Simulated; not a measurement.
# Relaxation around Sc on the Si site in Si₃N₄

Sc on the Si site in Si₃N₄, a crystal with space group P6₃/m: charge state −1, in a supercell of 126 atoms. The atoms were relaxed with PBEsol.

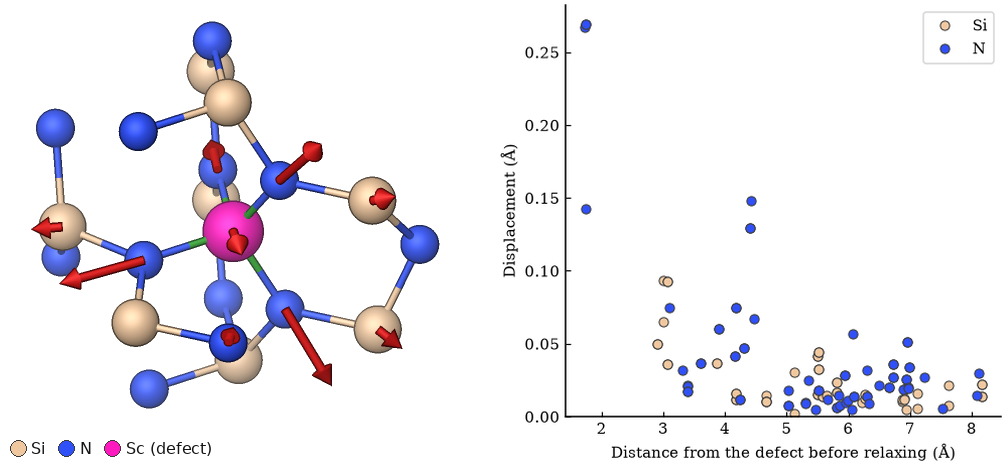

Left: the surroundings of the defect before relaxing, with arrows 6 times as long as the displacements. Right: how far each other atom moves.

The nearest neighbours of the Sc atom are four N. Their distance from it grows from 1.74 to 1.98 Å on average. Sc itself leaves the site's centre by 0.12 Å. The largest displacement of another atom is 0.27 Å; beyond 4.4 Å, half the shortest distance between a defect and its periodic image, no atom moves by more than 0.15 Å.

Measured cost: 86 s on 8 threads of Arm Neoverse V2, shared host (relaxation of atoms, PBEsol, ScSi53N72, 126 atoms, charge -1, k-mesh 1×1×1, cutoff 420 eV).
